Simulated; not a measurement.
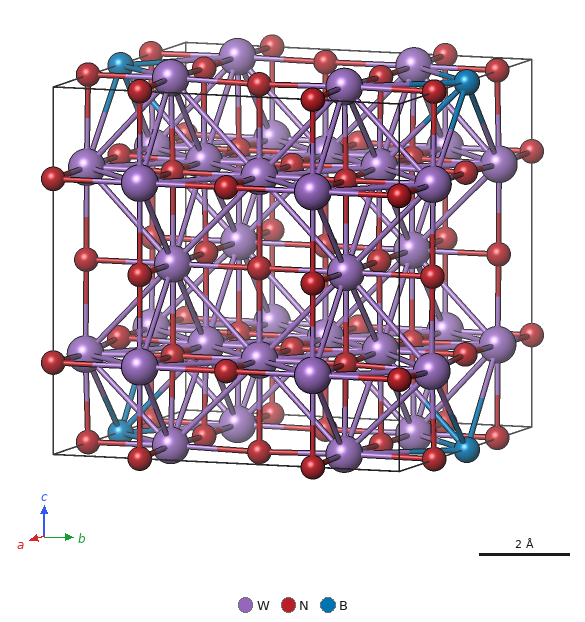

**Figure 1.** The starting structure (ball-and-stick view of the cell of the calculation, seen slightly off an axis).

**Geometry relaxation of W$_{24}$BN$_{32}$ (part 1 of 6)**

The run: geometry relaxation of W$_{24}$BN$_{32}$ (defect cell, 57 atoms in the cell). Method and program: DFT PBE, scalar-relativistic, plane waves, PAW, spin-polarised.

The structure derives from an entry of the Crystallography Open Database.

Output
```
settings of this run that can trade accuracy for cost: output.eigenvalues: false. Do not mix this run's numbers with those of runs without the same settings; the input reference describes each key
Engine: dft, aarch64-unknown-linux-gnu
Pseudopotentials: kind: paw
Pseudopotential: W, paw, valence charge 14, recommended cutoff 420 eV (normal), W.paw
Pseudopotential: N, paw, valence charge 5, recommended cutoff 420 eV (normal), N.paw
Pseudopotential: B, paw, valence charge 3, recommended cutoff 420 eV (normal), B.paw
Functional definition: PBE
  parameter kappa = 0.804
  parameter beta = 0.06672455060314922
  exchange = pbe_x(kappa = kappa, mu = beta*pi^2/3)
  correlation = pbe_c(beta = beta)
Crystal: 57 atoms, lattice volume = 560.291 Å³
Basis set: ecut = 420 eV, 11019 PW (Γ), exchange–correlation on 120×120×120 points (8 copies of the dense FFT grid, shifted against one another)
Bands: 309, of which v1, the nominal top of the filled ones, is band 250 counted from 1 (249 counted from 0)
Symmetry: 1 space group operations
Space group: P1 (ITA 1), of the structure as read, at distance tolerance 8.2e-5 Å
Magnetic group: BNS 1.1 (UNI 1), of the structure as read, at distance tolerance 8.2e-5 Å
k-points: 8
Non-local potential: W, projectors of the file, l = 0: 3, l = 1: 2, l = 2: 2, l = 3: 1
Non-local potential: N, projectors of the file, l = 0: 2, l = 1: 2, l = 2: 1
Non-local potential: B, projectors of the file, l = 0: 2, l = 1: 2, l = 2: 1
PAW form: soft (Blöchl's): semilocal exchange-correlation on the pseudo side does not see the compensation charge
PAW one-centre angular grid: W, 590 points (default); XC on 64 Gauss nodes
PAW one-centre angular grid: N, 110 points (default); XC on 64 Gauss nodes
PAW one-centre angular grid: B, 110 points (default); XC on 64 Gauss nodes
Initial density: superposition of atomic densities (chi_scale 0.1, normalization cell, long waves kept (reshape's long-wave potential 0.08 eV rms))
Starting moments: Σ|m| = 3.5 μB on 7 of 57 sites
Initial wavefunctions: pseudopotential atomic-orbital guess
Functional: x = pbe(κ = 0.804, μ = 0.2195149727645171), c = pbe(β = 0.06672455060314922)
SCF iter   1: F=—  HF=-261676.266463 eV  |F-HF|=—  |Δ(HF+E_count)|=         —  Δρ=7.83e-2 (↑7.61e-2 ↓7.83e-2)  dr2=1.53e2  dr2_m=5.03e-1  M=0.852 μB ∫|m|=1.027 μB  β_m=0.30  ethr=3.10e-3  ⟨swp⟩=6.9  Hψ=18622  notcnv=0  defer=124
Mixer restart at iter 1: flushing history
preconditioner: auto → Kerker (q_TF=auto, 2.676 Å⁻¹)  [metal: Δε(μ)=0.008 eV  Ē_g=10.906 eV  σ=0.050 eV  W_gap=0.09  n_scr=178 (ndim 8)  ℏωp=27.5 eV  f_vac=0.000  D(μ)=40.78/eV (n_scr^D=460)]
spin=Collinear: Kerker preconditioning applied to the charge; magnetization (m = ρ↑ − ρ↓) channel mixes plain (no charge-response kernel on spin).
SCF iter   2: F=—  HF=-261661.612590 eV  |F-HF|=—  |Δ(HF+E_count)|=    1.47e1  Δρ=4.07e-2 (↑3.75e-2 ↓4.07e-2)  dr2=3.78e1  dr2_m=3.00e-1  M=0.940 μB ∫|m|=1.015 μB  β_m=0.44  ethr=3.10e-3  ⟨swp⟩=3.0  Hψ=8651  notcnv=0  defer=661
SCF iter   3: F=—  HF=-261667.772595 eV  |F-HF|=—  |Δ(HF+E_count)|=    6.16e0  Δρ=1.65e-2 (↑1.40e-2 ↓1.65e-2)  dr2=3.94e0  dr2_m=7.54e-2  M=0.644 μB ∫|m|=0.685 μB  β_m=0.72  ethr=3.10e-3  ⟨swp⟩=3.0  Hψ=8460  notcnv=0  defer=692
SCF iter   4: F=—  HF=-261670.251699 eV  |F-HF|=—  |Δ(HF+E_count)|=    2.48e0  Δρ=5.86e-3 (↑5.61e-3 ↓5.86e-3)  dr2=8.87e-1  dr2_m=8.04e-3  M=0.368 μB ∫|m|=0.387 μB  β_m=0.80  ethr=7.90e-4  ⟨swp⟩=2.2  Hψ=8283  notcnv=0  defer=692
SCF iter   5: F=—  HF=-261670.110873 eV  |F-HF|=—  |Δ(HF+E_count)|=   1.41e-1  Δρ=2.66e-3 (↑2.66e-3 ↓2.52e-3)  dr2=4.57e-1  dr2_m=3.47e-4  M=0.202 μB ∫|m|=0.214 μB  β_m=0.80  ethr=1.78e-4  ⟨swp⟩=2.1  Hψ=7595  notcnv=0  defer=692
SCF iter   6: F=—  HF=-261670.157719 eV  |F-HF|=—  |Δ(HF+E_count)|=   4.68e-2  Δρ=1.22e-3 (↑1.22e-3 ↓1.21e-3)  dr2=7.97e-2  dr2_m=8.29e-5  M=0.171 μB ∫|m|=0.175 μB  β_m=0.80  ethr=9.15e-5  ⟨swp⟩=2.1  Hψ=5829  notcnv=0  defer=692
SCF iter   7: F=—  HF=-261670.168932 eV  |F-HF|=—  |Δ(HF+E_count)|=         —  Δρ=6.75e-4 (↑6.59e-4 ↓6.75e-4)  dr2=2.68e-2  dr2_m=4.65e-5  M=0.134 μB ∫|m|=0.136 μB  β_m=0.80  ethr=1.60e-5  ⟨swp⟩=2.0  Hψ=7094  notcnv=0  defer=692
Mixer restart at iter 7: flushing history
SCF iter   8: F=—  HF=-261670.179036 eV  |F-HF|=—  |Δ(HF+E_count)|=   1.01e-2  Δρ=5.74e-4 (↑5.40e-4 ↓5.74e-4)  dr2=2.46e-2  dr2_m=2.16e-5  M=0.106 μB ∫|m|=0.108 μB  β_m=0.74  ethr=5.38e-6  ⟨swp⟩=2.0  Hψ=6745  notcnv=0  defer=692
SCF iter   9: F=—  HF=-261670.178616 eV  |F-HF|=—  |Δ(HF+E_count)|=   4.19e-4  Δρ=2.78e-4 (↑2.67e-4 ↓2.78e-4)  dr2=5.86e-3  dr2_m=1.63e-5  M=0.092 μB ∫|m|=0.093 μB  β_m=0.87  ethr=4.92e-6  ⟨swp⟩=1.2  Hψ=5052  notcnv=0  defer=692
SCF iter  10: F=—  HF=-261670.179799 eV  |F-HF|=—  |Δ(HF+E_count)|=   1.18e-3  Δρ=3.06e-4 (↑3.04e-4 ↓3.06e-4)  dr2=5.41e-3  dr2_m=6.22e-6  M=0.061 μB ∫|m|=0.062 μB  β_m=0.67  ethr=1.17e-6  ⟨swp⟩=2.0  Hψ=6699  notcnv=0  defer=692
SCF iter  11: F=—  HF=-261670.179695 eV  |F-HF|=—  |Δ(HF+E_count)|=   1.04e-4  Δρ=7.24e-5 (↑6.89e-5 ↓7.24e-5)  dr2=1.94e-4  dr2_m=2.15e-6  M=0.037 μB ∫|m|=0.038 μB  β_m=0.76  ethr=1.08e-6  ⟨swp⟩=2.0  Hψ=6249  notcnv=0  defer=692
SCF iter  12: F=—  HF=-261670.179749 eV  |F-HF|=—  |Δ(HF+E_count)|=   5.45e-5  Δρ=3.72e-5 (↑3.72e-5 ↓2.74e-5)  dr2=6.18e-5  dr2_m=8.42e-7  M=0.023 μB ∫|m|=0.023 μB  β_m=0.70  ethr=3.88e-8  ⟨swp⟩=2.1  Hψ=7420  notcnv=0  defer=692
SCF iter  13: F=—  HF=-261670.179752 eV  |F-HF|=—  |Δ(HF+E_count)|=   2.09e-6  Δρ=1.45e-5 (↑1.35e-5 ↓1.45e-5)  dr2=7.18e-6  dr2_m=4.95e-7  M=0.017 μB ∫|m|=0.018 μB  β_m=0.73  ethr=1.24e-8  ⟨swp⟩=2.1  Hψ=13314  notcnv=0
SCF iter  14: F=—  HF=-261670.179752 eV  |F-HF|=—  |Δ(HF+E_count)|=   7.15e-7  Δρ=9.76e-6 (↑9.76e-6 ↓8.56e-6)  dr2=1.20e-6  dr2_m=3.30e-7  M=0.014 μB ∫|m|=0.015 μB  β_m=0.87  ethr=1.44e-9  ⟨swp⟩=2.0  Hψ=8745  notcnv=0
SCF iter  15: F=-261670.179752 eV  HF=-261670.179753 eV  |F-HF|=8.25e-7  |Δ(HF+E_count)|=   7.67e-7  Δρ=6.71e-6 (↑6.33e-6 ↓6.71e-6)  dr2=1.07e-6  dr2_m=1.50e-7  M=0.010 μB ∫|m|=0.010 μB  ethr=2.41e-10  ⟨swp⟩=2.0  Hψ=8901  notcnv=0
WARN: the starting moments were not kept: the SCF closed with an absolute magnetisation of 9.7e-3 μB, where they sum to 3.5 μB in size (7 sites). That is at most 0.1 of that sum. Measured as dr2_m measures the in/out step, that magnetisation stands 1.4e-6 eV from none, at or under the dr2_threshold of 6.3e-5 eV: it is no larger than a step whose dr2_m would equal this threshold. The system may hold no moment; this SCF shows only that its start led to no more than that. To try another start: raise the starting moments (crystal.atoms[].spin, magnetization.per_species, magnetization.initial_magnetization, or on a non-collinear deck that types none of these the spinor_matrix: blocks that start its atoms; where the total moment is fixed, keep their sum and leave initial_magnetization as it is; typed ones take the place of any that the run laid by itself, positive ones on a crystal's lanthanoids without a Hubbard term where scf.initial_density.shell_occupations: [] is typed) or, if the notice of its spin-set hold's release reads "site moments contracting" or "site moments show no strong build", lengthen the hold (scf.mixing.spin_hold: { on: { confirm: 4 } }). Each may lead to a state that holds a moment. A second SCF, from the converged charge density, with the starting moments and any scf.initial_density.shell_occupations laid on it anew, would have followed, and was not run: the deck does not ask for one (magnetization.retry_lost_moments is false, the default). To let it run, set magnetization.retry_lost_moments: true and run the deck again, where that key's refused combinations let it; where memory then withholds it, that run's warning says so.
SCF 1 converged in 15 iterations: F = -261670.179752 eV  dr2 = 1.07e-6
  greatest PAW one-centre occupation: 1.000 electrons in one spin orbital (limit 2), on the W atom at site 23 (counted from 0), in its partial waves of l = 0
relax step   1: F+E_penalty+E_count = -261670.17975220 eV  Δ(F+E_penalty+E_count) = +0.000e0 eV  max|allowed force component| = 1.835e0 eV/Å  Δτ_max = 0.0000 Å  (15 SCF iters, dr2 threshold 6.25e-5 eV, accepted)
Initial density: handed on by an earlier stage of this run
Starting moments: Σ|m| = 3.5 μB on 7 of 57 sites; this step starts from the density that it was given
Initial wavefunctions: those handed on with the density
iter 1 solved again at ethr=3.12e-4 eV; its pass at ethr=3.10e-3 eV (dr2=1.56e0 eV) is discarded
SCF iter   1: F=—  HF=-261674.424637 eV  |F-HF|=—  |Δ(HF+E_count)|=         —  Δρ=8.55e-3 (↑7.24e-3 ↓8.55e-3)  dr2=1.59e0  dr2_m=2.70e-2  M=0.003 μB ∫|m|=0.112 μB  β_m=0.30  ethr=3.12e-4  ⟨swp⟩=1.6  Hψ=16219  notcnv=0  defer=715
preconditioner: auto → Kerker (q_TF=auto, 2.676 Å⁻¹)  [metal: Δε(μ)=0.025 eV  Ē_g=9.873 eV  σ=0.050 eV  W_gap=0.27  n_scr=178 (ndim 8)  ℏωp=27.5 eV  f_vac=0.016  D(μ)=27.21/eV (n_scr^D=250)]
spin=Collinear: Kerker preconditioning applied to the charge; magnetization (m = ρ↑ − ρ↓) channel mixes plain (no charge-response kernel on spin).
SCF iter   2: F=—  HF=-261674.376728 eV  |F-HF|=—  |Δ(HF+E_count)|=   4.79e-2  Δρ=6.06e-3 (↑5.07e-3 ↓6.06e-3)  dr2=5.51e-1  dr2_m=1.52e-2  M=0.001 μB ∫|m|=0.083 μB  β_m=0.56  ethr=3.12e-4  ⟨swp⟩=1.4  Hψ=4963  notcnv=0  defer=750
SCF iter   3: F=—  HF=-261674.361301 eV  |F-HF|=—  |Δ(HF+E_count)|=   1.54e-2  Δρ=1.94e-3 (↑1.76e-3 ↓1.94e-3)  dr2=1.09e-1  dr2_m=1.37e-3  M=-0.000 μB ∫|m|=0.032 μB  β_m=0.64  ethr=1.10e-4  ⟨swp⟩=2.0  Hψ=7034  notcnv=0  defer=760
SCF iter   4: F=—  HF=-261674.352344 eV  |F-HF|=—  |Δ(HF+E_count)|=   8.96e-3  Δρ=5.31e-4 (↑5.31e-4 ↓5.08e-4)  dr2=1.23e-2  dr2_m=1.14e-5  M=-0.001 μB ∫|m|=0.007 μB  β_m=0.65  ethr=2.18e-5  ⟨swp⟩=1.9  Hψ=6529  notcnv=0  defer=760
SCF iter   5: F=—  HF=-261674.351625 eV  |F-HF|=—  |Δ(HF+E_count)|=   7.20e-4  Δρ=2.54e-4 (↑2.51e-4 ↓2.54e-4)  dr2=1.81e-3  dr2_m=8.83e-6  M=-0.000 μB ∫|m|=0.004 μB  β_m=0.80  ethr=2.47e-6  ⟨swp⟩=1.9  Hψ=5896  notcnv=0  defer=760
SCF iter   6: F=—  HF=-261674.351851 eV  |F-HF|=—  |Δ(HF+E_count)|=   2.26e-4  Δρ=1.05e-4 (↑1.04e-4 ↓1.05e-4)  dr2=4.70e-4  dr2_m=7.43e-7  M=-0.000 μB ∫|m|=0.002 μB  β_m=0.79  ethr=3.62e-7  ⟨swp⟩=2.0  Hψ=6632  notcnv=0  defer=760
SCF iter   7: F=-261674.351789 eV  HF=-261674.351826 eV  |F-HF|=3.67e-5  |Δ(HF+E_count)|=   2.50e-5  Δρ=3.94e-5 (↑3.94e-5 ↓3.80e-5)  dr2=7.58e-5  dr2_m=8.28e-8  M=-0.000 μB ∫|m|=0.001 μB  ethr=2.00e-8  ⟨swp⟩=2.9  Hψ=16611  notcnv=0
the starting moments were not kept: the SCF closed with an absolute magnetisation of 8.1e-4 μB, where they sum to 3.5 μB in size (7 sites). That is at most 0.1 of that sum. Measured as dr2_m measures the in/out step, that magnetisation stands 8.4e-9 eV from none, at or under the dr2_threshold of 1.0e-4 eV: it is no larger than a step whose dr2_m would equal this threshold.
SCF 2 converged in 7 iterations: F = -261674.351789 eV  dr2 = 7.58e-5
  greatest PAW one-centre occupation: 1.000 electrons in one spin orbital (limit 2), on the W atom at site 7 (counted from 0), in its partial waves of l = 0
relax step   2: F+E_penalty+E_count = -261674.35178924 eV  Δ(F+E_penalty+E_count) = -4.172e0 eV  max|allowed force component| = 1.940e0 eV/Å  Δτ_max = 0.1449 Å  (7 SCF iters, dr2 threshold 1.00e-4 eV, accepted)
[... from here on the SCF iterations and repeated set-up lines of each step are left out, up to the last step ...]
SCF 3 converged in 7 iterations: F = -261679.111688 eV  dr2 = 9.17e-5
relax step   3: F+E_penalty+E_count = -261679.11168814 eV  Δ(F+E_penalty+E_count) = -4.760e0 eV  max|allowed force component| = 1.967e0 eV/Å  Δτ_max = 0.1720 Å  (7 SCF iters, dr2 threshold 1.00e-4 eV, accepted)
SCF 4 converged in 8 iterations: F = -261677.844075 eV  dr2 = 5.00e-5
relax step   4: F+E_penalty+E_count = -261677.84407539 eV  Δ(F+E_penalty+E_count) = +1.268e0 eV  max|allowed force component| = 5.799e0 eV/Å  Δτ_max = 0.1950 Å  (8 SCF iters, dr2 threshold 1.00e-4 eV, rejected (line search))
SCF 5 converged in 12 iterations: F = -261680.818198 eV  dr2 = 2.23e-8
relax step   5: F+E_penalty+E_count = -261680.81819831 eV  Δ(F+E_penalty+E_count) = -1.707e0 eV  max|allowed force component| = 7.950e-1 eV/Å  Δτ_max = 0.0961 Å  (12 SCF iters, accepted)
SCF 6 converged in 7 iterations: F = -261681.540339 eV  dr2 = 4.23e-5
relax step   6: F+E_penalty+E_count = -261681.54033865 eV  Δ(F+E_penalty+E_count) = -7.221e-1 eV  max|allowed force component| = 8.181e-1 eV/Å  Δτ_max = 0.1000 Å  (7 SCF iters, dr2 threshold 1.00e-4 eV, accepted)
SCF 7 converged in 7 iterations: F = -261681.755392 eV  dr2 = 3.92e-5
relax step   7: F+E_penalty+E_count = -261681.75539226 eV  Δ(F+E_penalty+E_count) = -2.151e-1 eV  max|allowed force component| = 1.594e0 eV/Å  Δτ_max = 0.1244 Å  (7 SCF iters, dr2 threshold 1.00e-4 eV, accepted)
SCF 8 converged in 6 iterations: F = -261682.277390 eV  dr2 = 2.91e-5
relax step   8: F+E_penalty+E_count = -261682.27738975 eV  Δ(F+E_penalty+E_count) = -5.220e-1 eV  max|allowed force component| = 1.037e0 eV/Å  Δτ_max = 0.0485 Å  (6 SCF iters, dr2 threshold 1.00e-4 eV, accepted)
SCF 9 converged in 7 iterations: F = -261682.790667 eV  dr2 = 3.68e-5
relax step   9: F+E_penalty+E_count = -261682.79066652 eV  Δ(F+E_penalty+E_count) = -5.133e-1 eV  max|allowed force component| = 1.130e0 eV/Å  Δτ_max = 0.2000 Å  (7 SCF iters, dr2 threshold 1.00e-4 eV, accepted)
SCF 10 converged in 7 iterations: F = -261683.014589 eV  dr2 = 1.69e-5
relax step  10: F+E_penalty+E_count = -261683.01458934 eV  Δ(F+E_penalty+E_count) = -2.239e-1 eV  max|allowed force component| = 6.635e-1 eV/Å  Δτ_max = 0.1948 Å  (7 SCF iters, dr2 threshold 1.00e-4 eV, accepted)
SCF 11 converged in 7 iterations: F = -261683.105580 eV  dr2 = 3.85e-5
relax step  11: F+E_penalty+E_count = -261683.10557982 eV  Δ(F+E_penalty+E_count) = -9.099e-2 eV  max|allowed force component| = 5.949e-1 eV/Å  Δτ_max = 0.2000 Å  (7 SCF iters, dr2 threshold 1.00e-4 eV, accepted)
SCF 12 converged in 5 iterations: F = -261683.236756 eV  dr2 = 2.90e-5
relax step  12: F+E_penalty+E_count = -261683.23675556 eV  Δ(F+E_penalty+E_count) = -1.312e-1 eV  max|allowed force component| = 4.929e-1 eV/Å  Δτ_max = 0.0502 Å  (5 SCF iters, dr2 threshold 1.00e-4 eV, accepted)
SCF 13 converged in 6 iterations: F = -261683.341046 eV  dr2 = 3.99e-5
relax step  13: F+E_penalty+E_count = -261683.34104632 eV  Δ(F+E_penalty+E_count) = -1.043e-1 eV  max|allowed force component| = 4.355e-1 eV/Å  Δτ_max = 0.0960 Å  (6 SCF iters, dr2 threshold 1.00e-4 eV, accepted)
SCF 14 converged in 6 iterations: F = -261683.313319 eV  dr2 = 4.47e-5
relax step  14: F+E_penalty+E_count = -261683.31331866 eV  Δ(F+E_penalty+E_count) = +2.773e-2 eV  max|allowed force component| = 9.561e-1 eV/Å  Δτ_max = 0.1105 Å  (6 SCF iters, dr2 threshold 1.00e-4 eV, rejected (line search))
SCF 15 converged in 10 iterations: F = -261683.403111 eV  dr2 = 2.95e-8
relax step  15: F+E_penalty+E_count = -261683.40311128 eV  Δ(F+E_penalty+E_count) = -6.206e-2 eV  max|allowed force component| = 2.629e-1 eV/Å  Δτ_max = 0.0402 Å  (10 SCF iters, accepted)
SCF 16 converged in 6 iterations: F = -261683.360701 eV  dr2 = 1.66e-5
relax step  16: F+E_penalty+E_count = -261683.36070126 eV  Δ(F+E_penalty+E_count) = +4.241e-2 eV  max|allowed force component| = 5.738e-1 eV/Å  Δτ_max = 0.0910 Å  (6 SCF iters, dr2 threshold 2.52e-5 eV, rejected (line search))
SCF 17 converged in 9 iterations: F = -261683.416539 eV  dr2 = 8.01e-8
relax step  17: F+E_penalty+E_count = -261683.41653927 eV  Δ(F+E_penalty+E_count) = -1.343e-2 eV  max|allowed force component| = 2.210e-1 eV/Å  Δτ_max = 0.0455 Å  (9 SCF iters, accepted)
SCF 18 converged in 5 iterations: F = -261683.432147 eV  dr2 = 8.38e-6
relax step  18: F+E_penalty+E_count = -261683.43214718 eV  Δ(F+E_penalty+E_count) = -1.561e-2 eV  max|allowed force component| = 1.097e-1 eV/Å  Δτ_max = 0.0153 Å  (5 SCF iters, dr2 threshold 1.78e-5 eV, accepted)
SCF 19 converged in 7 iterations: F = -261683.443223 eV  dr2 = 5.34e-7
relax step  19: F+E_penalty+E_count = -261683.44322335 eV  Δ(F+E_penalty+E_count) = -1.108e-2 eV  max|allowed force component| = 1.649e-1 eV/Å  Δτ_max = 0.0248 Å  (7 SCF iters, dr2 threshold 2.97e-6 eV, accepted)
SCF 20 converged in 7 iterations: F = -261683.418200 eV  dr2 = 1.39e-6
relax step  20: F+E_penalty+E_count = -261683.41819966 eV  Δ(F+E_penalty+E_count) = +2.502e-2 eV  max|allowed force component| = 4.327e-1 eV/Å  Δτ_max = 0.0564 Å  (7 SCF iters, dr2 threshold 6.70e-6 eV, rejected (line search))
SCF 21 converged in 9 iterations: F = -261683.456534 eV  dr2 = 2.44e-8
relax step  21: F+E_penalty+E_count = -261683.45653403 eV  Δ(F+E_penalty+E_count) = -1.331e-2 eV  max|allowed force component| = 1.282e-1 eV/Å  Δτ_max = 0.0234 Å  (9 SCF iters, accepted)
SCF 22 converged in 6 iterations: F = -261683.455169 eV  dr2 = 5.93e-6
relax step  22: F+E_penalty+E_count = -261683.45516913 eV  Δ(F+E_penalty+E_count) = +1.365e-3 eV  max|allowed force component| = 1.624e-1 eV/Å  Δτ_max = 0.0563 Å  (6 SCF iters, dr2 threshold 9.95e-6 eV, rejected (line search))
SCF 23 converged in 8 iterations: F = -261683.460749 eV  dr2 = 6.08e-8
relax step  23: F+E_penalty+E_count = -261683.46074912 eV  Δ(F+E_penalty+E_count) = -4.215e-3 eV  max|allowed force component| = 1.042e-1 eV/Å  Δτ_max = 0.0281 Å  (8 SCF iters, accepted)
SCF 24 converged in 5 iterations: F = -261683.462954 eV  dr2 = 3.63e-6
relax step  24: F+E_penalty+E_count = -261683.46295448 eV  Δ(F+E_penalty+E_count) = -2.205e-3 eV  max|allowed force component| = 5.411e-2 eV/Å  Δτ_max = 0.0176 Å  (5 SCF iters, dr2 threshold 6.57e-6 eV, accepted)
SCF iter   1: F=—  HF=-261683.464452 eV  |F-HF|=—  |Δ(HF+E_count)|=         —  Δρ=2.34e-4 (↑2.20e-4 ↓2.34e-4)  dr2=9.00e-4  dr2_m=8.27e-6  M=0.000 μB ∫|m|=0.002 μB  β_m=0.65  ethr=1.63e-6  ⟨swp⟩=2.0  Hψ=8284  notcnv=0  defer=840
preconditioner: auto → Kerker (q_TF=auto, 2.437 Å⁻¹)  [metal: Δε(μ)=0.024 eV  Ē_g=10.010 eV  σ=0.050 eV  W_gap=0.25  n_scr=146 (ndim 8)  ℏωp=27.5 eV  f_vac=0.015  D(μ)=12.28/eV (n_scr^D=80)]
spin=Collinear: Kerker preconditioning applied to the charge; magnetization (m = ρ↑ − ρ↓) channel mixes plain (no charge-response kernel on spin).
SCF iter   2: F=—  HF=-261683.463637 eV  |F-HF|=—  |Δ(HF+E_count)|=   8.16e-4  Δρ=1.00e-4 (↑9.47e-5 ↓1.00e-4)  dr2=1.38e-4  dr2_m=1.76e-6  M=0.000 μB ∫|m|=0.001 μB  β_m=0.63  ethr=1.80e-7  ⟨swp⟩=2.1  Hψ=7054  notcnv=0  defer=840
SCF iter   3: F=—  HF=-261683.463609 eV  |F-HF|=—  |Δ(HF+E_count)|=   2.78e-5  Δρ=3.29e-5 (↑3.25e-5 ↓3.29e-5)  dr2=2.62e-5  dr2_m=1.64e-7  M=0.000 μB ∫|m|=0.000 μB  β_m=0.65  ethr=2.77e-8  ⟨swp⟩=2.0  Hψ=7178  notcnv=0  defer=840
SCF iter   4: F=—  HF=-261683.463605 eV  |F-HF|=—  |Δ(HF+E_count)|=   3.40e-6  Δρ=9.20e-6 (↑9.20e-6 ↓8.82e-6)  dr2=1.45e-6  dr2_m=3.84e-9  M=0.000 μB ∫|m|=0.000 μB  β_m=0.76  ethr=5.25e-9  ⟨swp⟩=2.0  Hψ=7083  notcnv=0  defer=840
SCF iter   5: F=—  HF=-261683.463605 eV  |F-HF|=—  |Δ(HF+E_count)|=   5.03e-9  Δρ=3.42e-6 (↑3.41e-6 ↓3.42e-6)  dr2=3.18e-7  dr2_m=3.05e-10  M=0.000 μB ∫|m|=0.000 μB  β_m=0.81  ethr=2.90e-10  ⟨swp⟩=2.0  Hψ=7252  notcnv=0  defer=840
SCF iter   6: F=-261683.463605 eV  HF=-261683.463605 eV  |F-HF|=4.85e-8  |Δ(HF+E_count)|=   1.98e-9  Δρ=1.44e-6 (↑1.44e-6 ↓1.44e-6)  dr2=7.91e-8  dr2_m=4.95e-11  M=0.000 μB ∫|m|=0.000 μB  ethr=2.00e-11  ⟨swp⟩=2.6  Hψ=16264  notcnv=0
the starting moments were not kept: the SCF closed with an absolute magnetisation of 1.2e-5 μB, where they sum to 3.5 μB in size (7 sites). That is at most 0.1 of that sum. Measured as dr2_m measures the in/out step, that magnetisation stands 4.5e-12 eV from none, at or under the dr2_threshold of 1.0e-7 eV: it is no larger than a step whose dr2_m would equal this threshold.
SCF 25 converged in 6 iterations: F = -261683.463605 eV  dr2 = 7.91e-8
relax step  25: F+E_penalty+E_count = -261683.46360540 eV  Δ(F+E_penalty+E_count) = -6.509e-4 eV  max|allowed force component| = 2.301e-2 eV/Å  Δτ_max = 0.0047 Å  (6 SCF iters, accepted)
```

The run behind this (57 atoms in its input) took 26 min of wall time on 8 threads of Arm Neoverse N1, with a peak memory of 6.9 GiB. Command: `dft run input.yaml --threads 8 --pin off --max-ram 16384MiB --backend cpu --events-out ev --progress --plain --runs-dir out`. The host was shared, and the program was a development build.
